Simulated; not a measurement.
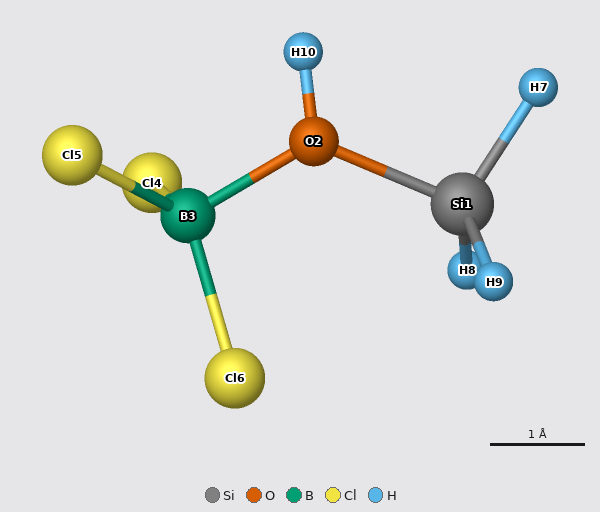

Figure 1. The starting structure (ball-and-stick view, seen on its broad side; atoms are numbered from 1 in the order of the input). Bond lengths as drawn: B–Cl 1.81 to 1.83 Å, B–O 1.59 Å, H–O 0.97 Å, H–Si 1.47 to 1.48 Å and O–Si 1.73 Å.

**Run report: BSiH₄Cl₃O, molecular dynamics (part 1 of 2)**

- system: BSiH₄Cl₃O, SMILES [SiH3][OH+][B-](Cl)(Cl)Cl
- method: RKS revPBE/def2-SVP

The geometry comes from this level: PBE0-D4/def2-TZVP. Figures and captions count atoms from 1; the log counts them from 0 in places.

Input file
```yaml
crystal:
  periodic: [false, false, false]
  atoms:
    - {symbol: Si, position_ang: [0.248049, -1.028880, 1.058951]}
    - {symbol: O, position_ang: [0.615591, 0.047822, -0.247531]}
    - {symbol: B, position_ang: [-0.437254, 1.063744, -0.869804]}
    - {symbol: Cl, position_ang: [-1.288307, 0.152723, -2.193620]}
    - {symbol: Cl, position_ang: [0.533162, 2.467149, -1.464196]}
    - {symbol: Cl, position_ang: [-1.509046, 1.426060, 0.564728]}
    - {symbol: H, position_ang: [1.344468, -2.014566, 0.903708]}
    - {symbol: H, position_ang: [-1.067793, -1.645535, 0.829680]}
    - {symbol: H, position_ang: [0.375446, -0.286373, 2.321811]}
    - {symbol: H, position_ang: [1.268684, -0.233445, -0.900726]}
basis:
  gaussian: {orbitals: def2-SVP}
hamiltonian: {xc: {name: revPBE}}
md: {timestep: 0.5 fs, n_steps: 30, ensemble: nvt_langevin, temperature: 500, initial_velocities: maxwell_boltzmann, friction: 0.01, seed: 847}
```

Run as:
```bash
dft run in.yaml --threads 4 --pin off --events-out ev --progress --plain --max-ram 11315MiB
```

Output
```
Functional definition: revPBE
  name "revPBE"
  cite "Zhang & Yang, Phys. Rev. Lett. 80, 890 (1998) doi:10.1103/PhysRevLett.80.890"
  cite "Perdew, Burke & Ernzerhof, Phys. Rev. Lett. 77, 3865 (1996) doi:10.1103/PhysRevLett.77.3865"
  parameter kappa = 1.245
  parameter beta = 0.06672455060314922
  exchange = pbe_x(kappa = kappa, mu = beta*pi^2/3)
  correlation = pbe_c(beta = beta)
1310 factors; their error is unknown
mean field evaluation 1: about -48209.0358 eV, gradient 4.3e1 eV
mean field evaluation 2: about -48201.3293 eV, gradient 7.8e1 eV
mean field evaluation 4: about -48212.3883 eV, gradient 2.3e0 eV
mean field evaluation 8: about -48212.4046 eV, gradient 4.2e-2 eV
mean field evaluation 16: about -48212.3253 eV, gradient 1.5e-5 eV
mean field -48212.32534408 eV, -1771.7702769070 hartree, gradient 1.5e-5 eV, S^2 0.000000; 0 other end points of the search recorded, 0 dependent functions left out
the calculation of the forces begins
reference -48212.32538621 eV, -1771.7702784555 hartree; 41, 41 occupied and 79, 79 virtual orbitals, 1310 factors
md step     0: t =     0.00 fs  T =   450.0 K  F+E_penalty+E_count = -48212.32534408 eV  E_kin = 0.581670 eV  (27 SCF iters)
these checks for a lower state are left out or cut short: starts, cluster_reference, orbital_swaps, neighbouring_geometries, increment
1310 factors; their error is unknown
mean field -48212.31602404 eV, -1771.7699344019 hartree, gradient 1.1e-5 eV, S^2 0.000000; 0 other end points of the search recorded, 0 dependent functions left out
the calculation of the forces begins
reference -48212.31606618 eV, -1771.7699359506 hartree; 41, 41 occupied and 79, 79 virtual orbitals, 1310 factors
md step     1: t =     0.50 fs  T =   455.1 K  F+E_penalty+E_count = -48212.31602404 eV  E_kin = 0.588234 eV  (29 SCF iters)
[... from here on the SCF iterations and repeated set-up lines of each step are left out, up to the last step ...]
md step     2: t =     1.00 fs  T =   448.2 K  F+E_penalty+E_count = -48212.27684441 eV  E_kin = 0.579289 eV  (29 SCF iters)
md step     3: t =     1.50 fs  T =   416.3 K  F+E_penalty+E_count = -48212.21396006 eV  E_kin = 0.538051 eV  (29 SCF iters)
md step     4: t =     2.00 fs  T =   362.6 K  F+E_penalty+E_count = -48212.14009492 eV  E_kin = 0.468705 eV  (29 SCF iters)
md step     5: t =     2.50 fs  T =   308.8 K  F+E_penalty+E_count = -48212.06720327 eV  E_kin = 0.399127 eV  (30 SCF iters)
md step     6: t =     3.00 fs  T =   261.1 K  F+E_penalty+E_count = -48212.00414794 eV  E_kin = 0.337467 eV  (29 SCF iters)
md step     7: t =     3.50 fs  T =   217.2 K  F+E_penalty+E_count = -48211.95884235 eV  E_kin = 0.280788 eV  (31 SCF iters)
md step     8: t =     4.00 fs  T =   207.1 K  F+E_penalty+E_count = -48211.93546317 eV  E_kin = 0.267759 eV  (30 SCF iters)
md step     9: t =     4.50 fs  T =   217.9 K  F+E_penalty+E_count = -48211.93152533 eV  E_kin = 0.281720 eV  (31 SCF iters)
md step    10: t =     5.00 fs  T =   241.4 K  F+E_penalty+E_count = -48211.94324122 eV  E_kin = 0.311975 eV  (29 SCF iters)
md step    11: t =     5.50 fs  T =   276.3 K  F+E_penalty+E_count = -48211.96142035 eV  E_kin = 0.357144 eV  (30 SCF iters)
md step    12: t =     6.00 fs  T =   271.4 K  F+E_penalty+E_count = -48211.97186065 eV  E_kin = 0.350779 eV  (29 SCF iters)
md step    13: t =     6.50 fs  T =   270.1 K  F+E_penalty+E_count = -48211.97106028 eV  E_kin = 0.349134 eV  (30 SCF iters)
md step    14: t =     7.00 fs  T =   282.7 K  F+E_penalty+E_count = -48211.96226338 eV  E_kin = 0.365447 eV  (30 SCF iters)
md step    15: t =     7.50 fs  T =   282.2 K  F+E_penalty+E_count = -48211.94983250 eV  E_kin = 0.364730 eV  (29 SCF iters)
md step    16: t =     8.00 fs  T =   277.3 K  F+E_penalty+E_count = -48211.94644844 eV  E_kin = 0.358454 eV  (28 SCF iters)
md step    17: t =     8.50 fs  T =   275.7 K  F+E_penalty+E_count = -48211.95986910 eV  E_kin = 0.356368 eV  (29 SCF iters)
md step    18: t =     9.00 fs  T =   284.9 K  F+E_penalty+E_count = -48211.98041610 eV  E_kin = 0.368268 eV  (27 SCF iters)
md step    19: t =     9.50 fs  T =   293.3 K  F+E_penalty+E_count = -48211.99363055 eV  E_kin = 0.379107 eV  (29 SCF iters)
md step    20: t =    10.00 fs  T =   279.3 K  F+E_penalty+E_count = -48211.98533446 eV  E_kin = 0.361054 eV  (29 SCF iters)
md step    21: t =    10.50 fs  T =   258.7 K  F+E_penalty+E_count = -48211.95535906 eV  E_kin = 0.334397 eV  (30 SCF iters)
md step    22: t =    11.00 fs  T =   199.8 K  F+E_penalty+E_count = -48211.91775524 eV  E_kin = 0.258300 eV  (30 SCF iters)
md step    23: t =    11.50 fs  T =   190.8 K  F+E_penalty+E_count = -48211.88841603 eV  E_kin = 0.246660 eV  (29 SCF iters)
md step    24: t =    12.00 fs  T =   195.9 K  F+E_penalty+E_count = -48211.88055639 eV  E_kin = 0.253280 eV  (29 SCF iters)
md step    25: t =    12.50 fs  T =   222.9 K  F+E_penalty+E_count = -48211.90053686 eV  E_kin = 0.288087 eV  (30 SCF iters)
md step    26: t =    13.00 fs  T =   258.7 K  F+E_penalty+E_count = -48211.94582661 eV  E_kin = 0.334363 eV  (28 SCF iters)
md step    27: t =    13.50 fs  T =   329.0 K  F+E_penalty+E_count = -48212.00775915 eV  E_kin = 0.425314 eV  (29 SCF iters)
md step    28: t =    14.00 fs  T =   367.8 K  F+E_penalty+E_count = -48212.06546570 eV  E_kin = 0.475380 eV  (28 SCF iters)
md step    29: t =    14.50 fs  T =   416.5 K  F+E_penalty+E_count = -48212.10501272 eV  E_kin = 0.538303 eV  (29 SCF iters)
these checks for a lower state are left out or cut short: starts, cluster_reference, orbital_swaps, neighbouring_geometries, increment
1310 factors; their error is unknown
mean field -48212.12265064 eV, -1771.7628280605 hartree, gradient 1.0e-5 eV, S^2 0.000000; 0 other end points of the search recorded, 0 dependent functions left out
the calculation of the forces begins
reference -48212.12269246 eV, -1771.7628295973 hartree; 41, 41 occupied and 79, 79 virtual orbitals, 1310 factors
1310 factors; their error is unknown
mean field evaluation 256: about -48212.1226 eV, gradient 2.5e-2 eV
mean field -48212.12265064 eV, -1771.7628280605 hartree, gradient 9.8e-6 eV, S^2 0.000000; 1 other end points of the search recorded, 0 dependent functions left out
the calculation of the forces begins
reference -48212.12269246 eV, -1771.7628295973 hartree; 41, 41 occupied and 79, 79 virtual orbitals, 1310 factors
md step    30: t =    15.00 fs  T =   397.5 K  F+E_penalty+E_count = -48212.12265064 eV  E_kin = 0.513764 eV  (28 SCF iters)
```

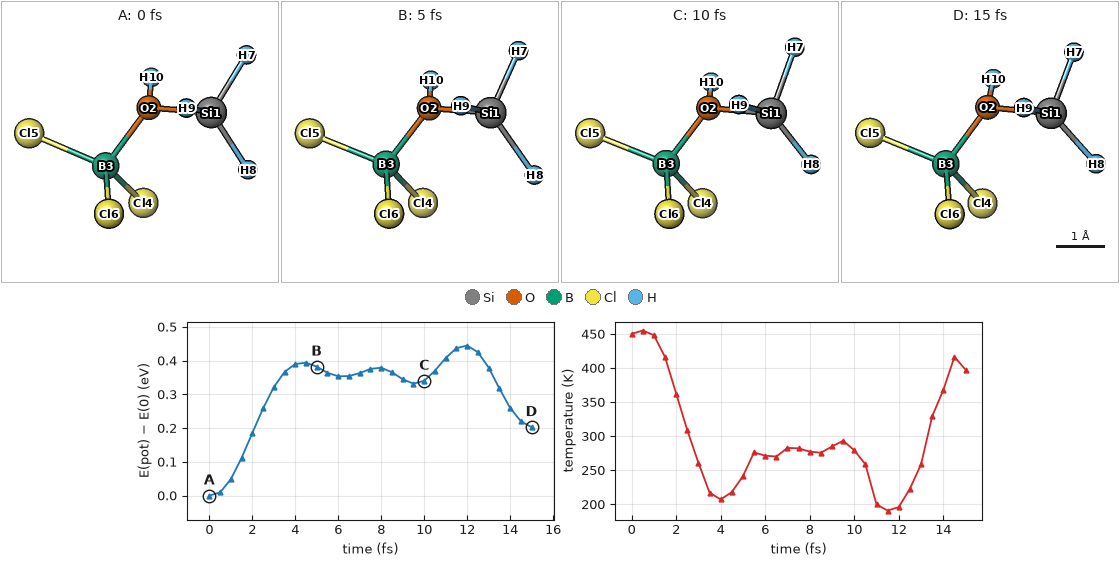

Figure 2. Frames of the molecular dynamics (ball-and-stick, seen at a tilt) above the curves, on which the letters mark them. The trajectory kept here has 31 frames over 15 fs. The temperature starts at 450 K, ranges from 191 to 455 K and averages 283 K over the second half. The potential energy ends 0.203 eV above its first value. After an unweighted best fit of the last frame on the first, the root-mean-square displacement is 0.10 Å, and H7 has moved furthest (0.21 Å).

```
Total energy: -48212.12269246 eV, -1771.7628295973 hartree
Atom 0 at     0.190078    -1.031953     1.060359 Å, force    -0.330357    -0.145246    -0.446976 eV/Å
Atom 1 at     0.613243     0.058787    -0.254840 Å, force     0.394004    -0.119292    -0.413370 eV/Å
Atom 2 at    -0.385110     1.062070    -0.872983 Å, force    -0.752682     0.277854     0.036142 eV/Å
Atom 3 at    -1.300583     0.213219    -2.181490 Å, force    -0.319641    -0.536539    -0.698742 eV/Å
Atom 4 at     0.578431     2.438366    -1.456175 Å, force     0.636858     0.966336    -0.341599 eV/Å
Atom 5 at    -1.510280     1.438020     0.549074 Å, force    -0.147569     0.055165     0.501632 eV/Å
Atom 6 at     1.389867    -1.799608     0.856404 Å, force     0.921198    -1.116449     0.048583 eV/Å
Atom 7 at    -1.027797    -1.830884     0.780036 Å, force    -0.199833     0.058049     0.092994 eV/Å
Atom 8 at     0.367040    -0.262480     2.252191 Å, force    -0.201782     0.514998     1.159511 eV/Å
Atom 9 at     1.218100    -0.302023    -0.939225 Å, force    -0.000196     0.045123     0.061824 eV/Å
Dipole moment:     0.554897    -0.868711     0.475312 e Å
```

Trajectory as extended XYZ (Å, eV, eV/Å), 20 of the 31 frames kept, from step=0 to step=30
```
10
Properties=species:S:1:pos:R:3:forces:R:3 step=0 time_fs=0.0 energy=-48212.32534 temperature=450.0
Si    0.2480   -1.0289    1.0590   -0.2155  -0.4778   0.6813
O     0.6156    0.0478   -0.2475    0.1898   0.4254  -0.1263
B    -0.4373    1.0637   -0.8698   -0.1784   0.2308  -0.2395
Cl   -1.2883    0.1527   -2.1936   -0.2459  -0.2801  -0.3880
Cl    0.5332    2.4671   -1.4642    0.3106   0.4297  -0.1658
Cl   -1.5090    1.4261    0.5647   -0.3552   0.1565   0.4509
H     1.3445   -2.0146    0.9037    0.2601  -0.2463  -0.0275
H    -1.0678   -1.6455    0.8297   -0.3102  -0.2044  -0.0294
H     0.3754   -0.2864    2.3218    0.0519   0.1351   0.3420
H     1.2687   -0.2334   -0.9007    0.4929  -0.1689  -0.4977
10
Properties=species:S:1:pos:R:3:forces:R:3 step=2 time_fs=1.0 energy=-48212.27684 temperature=448.2
Si    0.2466   -1.0266    1.0572   -1.2392  -0.9787   0.4854
O     0.6093    0.0449   -0.2409    1.1985   0.2532  -1.4328
B    -0.4290    1.0602   -0.8682   -0.3526   0.2363  -0.1811
Cl   -1.2885    0.1555   -2.1929   -0.2248  -0.2974  -0.3968
Cl    0.5341    2.4629   -1.4630    0.3833   0.4758  -0.1874
Cl   -1.5082    1.4268    0.5628   -0.3580   0.1612   0.4592
H     1.3569   -1.9760    0.8959    0.4000  -0.4681  -0.0210
H    -1.1155   -1.6834    0.8183    0.6178   0.2233   0.1525
H     0.3800   -0.2704    2.2967    0.0162   0.2279   0.5832
H     1.2703   -0.2357   -0.9323   -0.4412   0.1666   0.5388
10
Properties=species:S:1:pos:R:3:forces:R:3 step=3 time_fs=1.5 energy=-48212.21396 temperature=416.3
Si    0.2457   -1.0259    1.0564   -1.6203  -1.1907   0.4311
O     0.6063    0.0436   -0.2376    1.5972   0.2042  -2.0024
B    -0.4251    1.0583   -0.8672   -0.4338   0.2431  -0.1602
Cl   -1.2888    0.1570   -2.1925   -0.2124  -0.3054  -0.3981
Cl    0.5347    2.4610   -1.4626    0.4154   0.4938  -0.1955
Cl   -1.5078    1.4272    0.5618   -0.3605   0.1640   0.4659
H     1.3646   -1.9582    0.8918    0.4386  -0.5537  -0.0156
H    -1.1396   -1.7012    0.8124    0.9893   0.3980   0.2288
H     0.3848   -0.2618    2.2856   -0.0079   0.2544   0.6702
H     1.2701   -0.2374   -0.9479   -0.8056   0.2923   0.9758
10
Properties=species:S:1:pos:R:3:forces:R:3 step=5 time_fs=2.5 energy=-48212.06720 temperature=308.8
Si    0.2432   -1.0249    1.0545   -2.0519  -1.5076   0.4512
O     0.6014    0.0416   -0.2314    2.0788   0.2068  -2.8426
B    -0.4178    1.0555   -0.8653   -0.5818   0.2587  -0.1138
Cl   -1.2896    0.1608   -2.1917   -0.1912  -0.3270  -0.4043
Cl    0.5357    2.4573   -1.4620    0.4761   0.5331  -0.2107
Cl   -1.5072    1.4278    0.5601   -0.3646   0.1694   0.4806
H     1.3825   -1.9280    0.8800    0.4224  -0.6436   0.0102
H    -1.1807   -1.7312    0.8013    1.5091   0.6494   0.3459
H     0.4002   -0.2427    2.2689   -0.0686   0.2318   0.7229
H     1.2635   -0.2408   -0.9738   -1.2285   0.4290   1.5607
10
Properties=species:S:1:pos:R:3:forces:R:3 step=6 time_fs=3.0 energy=-48212.00415 temperature=261.1
Si    0.2418   -1.0242    1.0537   -2.1330  -1.6095   0.5130
O     0.5999    0.0410   -0.2291    2.1689   0.2499  -3.1006
B    -0.4144    1.0546   -0.8646   -0.6489   0.2654  -0.0897
Cl   -1.2899    0.1629   -2.1913   -0.1815  -0.3372  -0.4077
Cl    0.5366    2.4557   -1.4617    0.5035   0.5543  -0.2190
Cl   -1.5067    1.4282    0.5592   -0.3674   0.1727   0.4888
H     1.3923   -1.9150    0.8731    0.3755  -0.6547   0.0300
H    -1.1969   -1.7428    0.7958    1.6797   0.7343   0.3894
H     0.4085   -0.2328    2.2644   -0.1030   0.1838   0.6859
H     1.2562   -0.2416   -0.9839   -1.2939   0.4409   1.7099
10
Properties=species:S:1:pos:R:3:forces:R:3 step=8 time_fs=4.0 energy=-48211.93546 temperature=207.1
Si    0.2379   -1.0232    1.0521   -2.0304  -1.7336   0.7187
O     0.5977    0.0404   -0.2255    2.0967   0.3818  -3.2541
B    -0.4081    1.0529   -0.8627   -0.7748   0.2968  -0.0599
Cl   -1.2902    0.1670   -2.1903   -0.1665  -0.3593  -0.4134
Cl    0.5385    2.4526   -1.4610    0.5506   0.5951  -0.2325
Cl   -1.5057    1.4289    0.5578   -0.3753   0.1775   0.5069
H     1.4154   -1.8951    0.8609    0.1767  -0.5860   0.0817
H    -1.2166   -1.7600    0.7870    1.8655   0.8333   0.4440
H     0.4231   -0.2129    2.2620   -0.1773   0.0278   0.5130
H     1.2365   -0.2409   -0.9916   -1.1651   0.3665   1.6957
```

The run behind this (10 atoms in its input) needed 16 s on 4 threads of AMD EPYC 9R45. The host was shared with other jobs. The program was a development build.
